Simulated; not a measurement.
# NbRu: a listed cell, distorted in several ways

Computed with an electronic-structure code (DFT PBE, scalar-relativistic, plane waves, PAW, unless a step's input says otherwise).

### Step 1. The starting structure

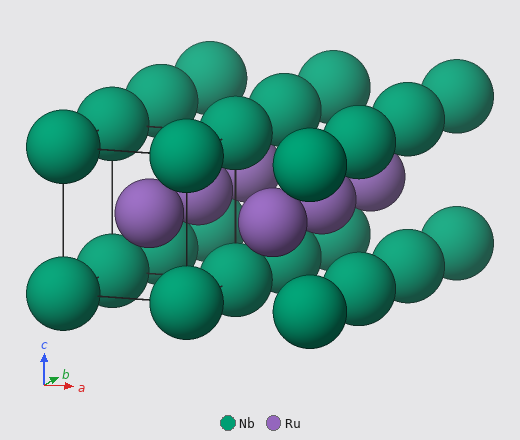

Start, viewed slightly off an axis; niobium teal, ruthenium purple. 2×3×1 cells are drawn. Atoms on the faces are drawn again on the opposite ones.

Coordinates:

```
Nb Ru
1.0
     3.00000    0.00000    0.00000
     0.00000    3.00000    0.00000
     0.00000    0.00000    3.38000
Nb Ru
1 1
Direct
  0.00000 0.00000 0.00000
  0.50000 0.50000 0.50000
```

The structure comes from the Crystallography Open Database.

### Step 2. One element swapped: Ru → Rh, probe on a coarse mesh

What differs from the listed cell: Rh takes all sites of Ru, and lengths are scaled by 0.992 as a first guess of the size; strain xx, yy, zz, yz, xz, xy = +0.4, +0.4, +0.4, +0.0, +0.0, +0.0 %.

input.yaml reads:

```yaml
crystal:
  lattice:
    - [2.9899315355, 0.0, 0.0]
    - [0.0, 2.9899315355, 0.0]
    - [0.0, 0.0, 3.3686561966]
  atoms:
    - { symbol: Nb, position: [0.0, 0.0, 0.0] }
    - { symbol: Rh, position: [0.5, 0.5, 0.5] }
basis:
  ecutwfc: 420
kpoints:
  mp_grid: { grid: [6, 6, 6] }
hamiltonian:
  xc: pbe
scf:
  occupations: { method: gaussian, width: 0.1 }
output:
  forces: true
  stress: true
  eigenvalues: true
```

The run is started by

```sh
$ dft run input.yaml --threads 1 --pin off --max-ram 1331MiB --backend cpu --events-out ev --progress --plain --runs-dir out
```

**Question.** How long does this run take on 1 thread of an x86-64 CPU, shared host, and how much memory does it need?

About 3.1 s, with a peak of 0.32 GiB.
